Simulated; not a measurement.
# TiSi2: a line through an energy map

How does the energy of TiSi2 (Cmcm, No. 63; 6 atoms in the cell) vary with volume per atom, at stretch along b over the lengths across it = 0.961?

Program: an electronic-structure code. Level of theory: DFT PBE, scalar-relativistic, plane waves, PAW. These are calculated values, not measurements.

40 further runs of the same task are left out: 40 set aside as unsound or not needed.

## (1) Starting point

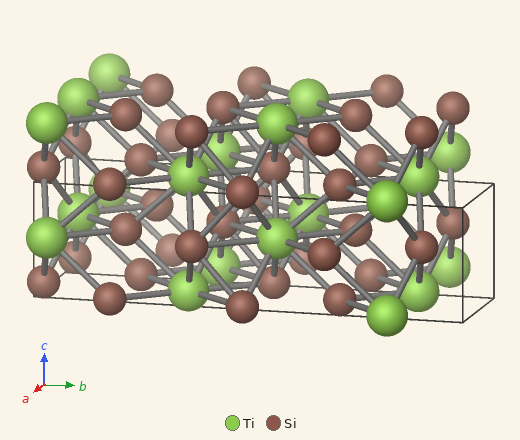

The starting structure, seen slightly off an axis (titanium green, silicon brown). 2×1×2 cells are drawn. The cell drawn here is the conventional one.

Structure file:

```
CELL_PARAMETERS angstrom
1.77365 -6.78073 0.00000
1.77365 6.78073 0.00000
0.00000 0.00000 3.57900
ATOMIC_POSITIONS crystal
Ti 0.89681 0.10319 0.75000
Ti 0.10319 0.89681 0.25000
Si 0.55914 0.44086 0.75000
Si 0.44086 0.55914 0.25000
Si 0.24983 0.75017 0.75000
Si 0.75017 0.24983 0.25000
```

It goes back to an entry of the Materials Project, which need not be the stable form.

This cell was relaxed beforehand with the same method: volume 14.35 Å³/atom, gap on the mesh none (metal).

## (2) What is varied

The energy is mapped over volume and the cell's shape.

The axes are (1) volume per atom: 9 values from 13.200 to 15.496 Å³; (2) stretch along b over the lengths across it, relative to the relaxed cell: 9 values from 0.923 to 1.083.

Nothing else is relaxed (fractional coordinates fixed). Energies count from the relaxed crystal. Points are written as (first, second).

## (3) Point (13.200 Å³, 0.961)

input.yaml reads:

```yaml
crystal:
  lattice:
    - [1.7482408066, -6.4209319517, 0.0]
    - [1.7482408066, 6.4209319517, 0.0]
    - [0.0, 0.0, 3.5277342817]
  atoms:
    - { symbol: Ti, position: [0.8968075259, 0.1031924741, 0.75] }
    - { symbol: Ti, position: [0.1031924741, 0.8968075259, 0.25] }
    - { symbol: Si, position: [0.5591373592, 0.4408626408, 0.75] }
    - { symbol: Si, position: [0.4408626408, 0.5591373592, 0.25] }
    - { symbol: Si, position: [0.2498287182, 0.7501712818, 0.75] }
    - { symbol: Si, position: [0.7501712818, 0.2498287182, 0.25] }
basis:
  ecutwfc: 520.0
kpoints:
  mp_grid: { grid: [12, 12, 12] }
hamiltonian:
  xc: pbe
  pseudopotentials: { kind: paw, paw: { folder: soft_1 } }
scf:
  occupations: { method: gaussian, width: 0.15 }
output:
  forces: true
  stress: true
  eigenvalues: true
```

Started as:

```
$ dft run input.yaml --threads 4 --pin off --max-ram 8192MiB --backend cpu --events-out ev --progress --plain --runs-dir out
```

Output (excerpt; [...] marks lines left out):

```text
Warning: RAYON_NUM_THREADS=4 ignored (pool sized by the plan → 4); use --threads N
[...]
Pseudopotentials: kind: paw
Pseudopotential: Ti, paw, valence charge 12, recommended cutoff 420 eV (normal), <dir>
Pseudopotential: Si, paw, valence charge 4, recommended cutoff 420 eV (normal), <dir>
Functional definition: PBE
[...]
Crystal: 6 atoms, lattice volume = 79.200 Å³
Basis set: ecut = 520 eV, 2129 PW (Γ), exchange–correlation on 100×100×54 points (8 copies of the dense FFT grid, shifted against one another)
Bands: 26, of which v1, the nominal top of the filled ones, is band 20 counted from 1 (19 counted from 0)
Symmetry: 8 space group operations
Space group: Cmcm (ITA 63), of the structure as read, at distance tolerance 4.3e-5 Å
k-points: 301 of 1728
[...]
SCF iter   1: F=—  HF=-7546.304167 eV  |F-HF|=—  |Δ(HF+E_count)|=         —  Δρ=3.89e-2  dr2=2.46e0  ethr=3.10e-3  ⟨swp⟩=6.2  Hψ=37033  notcnv=0
[...]
SCF iter   7: F=-7545.677529 eV  HF=-7545.677530 eV  |F-HF|=3.29e-8  |Δ(HF+E_count)|=   4.65e-7  Δρ=1.13e-5  dr2=5.44e-8  ethr=2.50e-10  ⟨swp⟩=9.9  Hψ=38656  notcnv=0
[...]
SCF converged after 7 iterations
Free energy (F): -7545.677529 eV
[...]
E sigma→0 (E₀):  -7545.668498 eV
Entropy (-TS):   -0.018062 eV (-3.010 meV/atom)
Fermi energy:    14.020381 eV
[...]
--- Forces (eV/Å), atoms counted from 1 ---
  atom   1  Ti    -0.00000000    -0.66212409     0.00000000
  atom   2  Ti     0.00000000     0.66212409     0.00000000
  atom   3  Si    -0.00000000    -0.53444762     0.00000000
  atom   4  Si     0.00000000     0.53444762     0.00000000
  atom   5  Si     0.00000000     0.04882496     0.00000000
  atom   6  Si    -0.00000000    -0.04882496     0.00000000
[...]
--- Stress (GPa, compression-positive) ---
        9.471281      -0.000000       0.000000
       -0.000000      18.216138      -0.000000
        0.000000      -0.000000      11.295383
  P = ⅓ Tr σ = 12.9943 GPa (129.943 kbar)
--- Band table (eV; the first three rows and the last of 301) ---
  k-point 0: bands = ["-42.5409", "-42.5252", "-18.9379", "-18.9046", "-18.9024", "-18.8821", "-18.8620", "-18.8071", "0.4681", "3.0910", "5.1677", "10.2734", "10.6472", "10.8068", "11.2079", "11.3548", "11.7269", "11.8895", "12.3108", "14.4382", "14.8701", "14.9468", "15.0558", [...]
[...]
```

It took 8.1 s on 4 threads of AMD EPYC 7R43 (Zen 3), shared host; peak memory 0.94 GiB.

That is 51 meV/atom from the zero.

## (4) Grid point (13.487 Å³, 0.961)

Edit input.yaml of step 3 so:

```diff
@@ -2,5 +2,5 @@
   lattice:
-    - [1.7482408066, -6.4209319517, 0.0]
-    - [1.7482408066, 6.4209319517, 0.0]
-    - [0.0, 0.0, 3.5277342817]
+    - [1.7608204032, -6.4671342444, 0.0]
+    - [1.7608204032, 6.4671342444, 0.0]
+    - [0.0, 0.0, 3.5531183557]
   atoms:
```

Started as:

```
$ dft run input.yaml --threads 4 --pin off --max-ram 8192MiB --backend cpu --events-out ev --progress --plain --runs-dir out
```

Output (excerpt; [...] marks lines left out):

```text
[...]
SCF converged after 7 iterations
Free energy (F): -7545.795575 eV
[...]
E sigma→0 (E₀):  -7545.786318 eV
Entropy (-TS):   -0.018515 eV (-3.086 meV/atom)
Fermi energy:    13.683503 eV
[...]
--- Forces (eV/Å), atoms counted from 1 ---
  atom   1  Ti     0.00000000    -0.56857123     0.00000000
  atom   2  Ti     0.00000000     0.56857123     0.00000000
  atom   3  Si     0.00000000    -0.43596709     0.00000000
  atom   4  Si     0.00000000     0.43596709     0.00000000
  atom   5  Si     0.00000000     0.04288418     0.00000000
  atom   6  Si     0.00000000    -0.04288418     0.00000000
[...]
--- Stress (GPa, compression-positive) ---
        5.709692       0.000000       0.000000
        0.000000      14.400749       0.000000
        0.000000       0.000000       7.017558
  P = ⅓ Tr σ = 9.0427 GPa (90.427 kbar)
--- Band table (eV; the first three rows and the last of 301) ---
  k-point 0: bands = ["-42.9392", "-42.9250", "-19.3201", "-19.2935", "-19.2922", "-19.2736", "-19.2542", "-19.2000", "0.2818", "2.8416", "4.9349", "9.9787", "10.3634", "10.5169", "10.8928", "11.0860", "11.4145", "11.5999", "11.9667", "14.0964", "14.5148", "14.5956", "14.6142", "14.9451", [...]
[...]
```

Run time: 9.7 s. Hardware: 4 threads of AMD EPYC 7R43 (Zen 3), shared host; peak memory 0.96 GiB.

Energy on the map's scale: 31 meV/atom.

## (5) Changing settings: ecutwfc 250 eV

Edit input.yaml of step 4 so:

```diff
@@ -13,3 +13,3 @@
 basis:
-  ecutwfc: 520.0
+  ecutwfc: "250 eV"
 kpoints:
@@ -23,3 +23,3 @@
   forces: true
+  eigenvalues: true
   stress: true
-  eigenvalues: true
```

Started as:

```
$ dft run input.yaml --threads 4 --pin off --max-ram 8192MiB --backend cpu --events-out ev --progress --plain --runs-dir out
```

Output (excerpt; [...] marks lines left out):

```text
Warning: basis.ecutwfc = 250 eV is below the records' recommended 420 eV, and the density's cutoff is lower with it unless basis.ecutrho_ratio is high enough to keep the records' density cutoff: compare with a run at a higher cutoff
Warning: RAYON_NUM_THREADS=4 ignored (pool sized by the plan → 4); use --threads N
[...]
[... 4 set-up lines as earlier in the session ...]
[...]
Crystal: 6 atoms, lattice volume = 80.922 Å³
Basis set: ecut = 250 eV, 745 PW (Γ), exchange–correlation on 72×72×40 points (8 copies of the dense FFT grid, shifted against one another)
Bands: 26, of which v1, the nominal top of the filled ones, is band 20 counted from 1 (19 counted from 0)
[... 2 set-up lines as earlier in the session ...]
k-points: 301 of 1728
[...]
SCF iter   1: F=—  HF=-7545.328028 eV  |F-HF|=—  |Δ(HF+E_count)|=         —  Δρ=3.89e-2  dr2=2.06e0  ethr=3.10e-3  ⟨swp⟩=6.0  Hψ=35815  notcnv=0
[...]
SCF iter   7: F=-7544.734119 eV  HF=-7544.734119 eV  |F-HF|=6.34e-9  |Δ(HF+E_count)|=   1.65e-7  Δρ=5.75e-6  dr2=1.60e-8  ethr=2.50e-10  ⟨swp⟩=8.9  Hψ=35324  notcnv=0
[...]
SCF converged after 7 iterations
Free energy (F): -7544.734119 eV
[...]
E sigma→0 (E₀):  -7544.724855 eV
Entropy (-TS):   -0.018528 eV (-3.088 meV/atom)
Fermi energy:    13.694214 eV
[...]
--- Forces (eV/Å), atoms counted from 1 ---
  atom   1  Ti     0.00000000    -0.59850440     0.00000000
  atom   2  Ti     0.00000000     0.59850440     0.00000000
  atom   3  Si     0.00000000    -0.46815492     0.00000000
  atom   4  Si     0.00000000     0.46815492     0.00000000
  atom   5  Si     0.00000000     0.04563343     0.00000000
  atom   6  Si     0.00000000    -0.04563343     0.00000000
[...]
--- Stress (GPa, compression-positive) ---
        5.227000       0.000000       0.000000
        0.000000      15.086217       0.000000
        0.000000       0.000000       6.548621
  P = ⅓ Tr σ = 8.9539 GPa (89.539 kbar)
--- Band table (eV; the first three rows and the last of 301) ---
[... band rows left out ...]
[...]
```

It took 3.7 s on 4 threads of AMD EPYC 7R43 (Zen 3), shared host; peak memory 0.58 GiB.

| run | ending | energy change | pressure (GPa) | gap (eV) | force (eV/Å) | cycles | time |
| --- | --- | --- | --- | --- | --- | --- | --- |
| step 4 | converged | 0 | 9.0 | 0.00 | 0.57 | 7 | 9.7 s |
| variant | converged | +176.9 meV/atom | 9.0 | 0.00 | 0.60 | 7 | 3.7 s |

Changing the cutoff moves the energy by +176.9 meV/atom, and the largest force goes from 0.57 to 0.60 eV/Å. The lower cutoff gives the higher energy: the smaller basis describes the state less well. The log warns that the cutoff is under what these potentials recommend, so the shift is basis error. Cost: 3.7 s against 9.7 s. These settings are too coarse to quote as the system's properties.

## (6) The run at (13.774 Å³, 0.961)

Edit input.yaml of step 4 so:

```diff
@@ -2,5 +2,5 @@
   lattice:
-    - [1.7608204032, -6.4671342444, 0.0]
-    - [1.7608204032, 6.4671342444, 0.0]
-    - [0.0, 0.0, 3.5531183557]
+    - [1.7732227815, -6.5126856506, 0.0]
+    - [1.7732227815, 6.5126856506, 0.0]
+    - [0.0, 0.0, 3.5781448252]
   atoms:
```

Started as:

```
$ dft run input.yaml --threads 4 --pin off --max-ram 8192MiB --backend cpu --events-out ev --progress --plain --runs-dir out
```

Output (excerpt; [...] marks lines left out):

```text
[...]
SCF converged after 7 iterations
Free energy (F): -7545.873349 eV
[...]
E sigma→0 (E₀):  -7545.863869 eV
Entropy (-TS):   -0.018962 eV (-3.160 meV/atom)
Fermi energy:    13.358250 eV
[...]
--- Forces (eV/Å), atoms counted from 1 ---
  atom   1  Ti     0.00000000    -0.48100260     0.00000000
  atom   2  Ti     0.00000000     0.48100260     0.00000000
  atom   3  Si     0.00000000    -0.34696314     0.00000000
  atom   4  Si     0.00000000     0.34696314     0.00000000
  atom   5  Si     0.00000000     0.03723388     0.00000000
  atom   6  Si     0.00000000    -0.03723388     0.00000000
[...]
--- Stress (GPa, compression-positive) ---
        2.339928       0.000000       0.000000
        0.000000      10.960866       0.000000
        0.000000       0.000000       3.178041
  P = ⅓ Tr σ = 5.4929 GPa (54.929 kbar)
--- Band table (eV; the first three rows and the last of 301) ---
  k-point 0: bands = ["-43.3239", "-43.3111", "-19.6898", "-19.6693", "-19.6688", "-19.6518", "-19.6330", "-19.5795", "0.1039", "2.6035", "4.7114", "9.6920", "10.0904", "10.2388", "10.5913", "10.8263", "11.1141", "11.3208", "11.6343", "13.7661", "14.1717", "14.1902", "14.2563", "14.5956", [...]
[...]
```

Wall time 9 s (4 threads of AMD EPYC 7R43 (Zen 3), shared host); peak memory 0.97 GiB.

Energy on the map's scale: 19 meV/atom.

## (7) Point (14.061 Å³, 0.961)

Edit input.yaml of step 6 so:

```diff
@@ -2,5 +2,5 @@
   lattice:
-    - [1.7732227815, -6.5126856506, 0.0]
-    - [1.7732227815, 6.5126856506, 0.0]
-    - [0.0, 0.0, 3.5781448252]
+    - [1.7854540542, -6.5576086208, 0.0]
+    - [1.7854540542, 6.5576086208, 0.0]
+    - [0.0, 0.0, 3.6028260246]
   atoms:
```

Started as:

```
$ dft run input.yaml --threads 4 --pin off --max-ram 8192MiB --backend cpu --events-out ev --progress --plain --runs-dir out
```

Output (excerpt; [...] marks lines left out):

```text
[...]
SCF converged after 7 iterations
Free energy (F): -7545.914943 eV
[...]
E sigma→0 (E₀):  -7545.905239 eV
Entropy (-TS):   -0.019409 eV (-3.235 meV/atom)
Fermi energy:    13.044008 eV
[...]
--- Forces (eV/Å), atoms counted from 1 ---
  atom   1  Ti     0.00000000    -0.39916073     0.00000000
  atom   2  Ti     0.00000000     0.39916073     0.00000000
  atom   3  Si     0.00000000    -0.26655661     0.00000000
  atom   4  Si     0.00000000     0.26655661     0.00000000
  atom   5  Si     0.00000000     0.03187457     0.00000000
  atom   6  Si     0.00000000    -0.03187457     0.00000000
[...]
--- Stress (GPa, compression-positive) ---
       -0.678602       0.000000       0.000000
        0.000000       7.857066       0.000000
        0.000000       0.000000      -0.266741
  P = ⅓ Tr σ = 2.3039 GPa (23.039 kbar)
--- Band table (eV; the first three rows and the last of 301) ---
  k-point 0: bands = ["-43.6956", "-43.6840", "-20.0477", "-20.0329", "-20.0326", "-20.0173", "-19.9991", "-19.9462", "-0.0661", "2.3759", "4.4966", "9.4127", "9.8276", "9.9717", "10.3024", "10.5752", "10.8249", "11.0518", "11.3130", "13.4467", "13.7836", "13.8399", "13.9284", "14.2588", [...]
[...]
```

It took 12 s on 4 threads of AMD EPYC 7R43 (Zen 3), shared host; peak memory 0.99 GiB.

On the map this point reads 12 meV/atom.

[end of part 1 of 2]
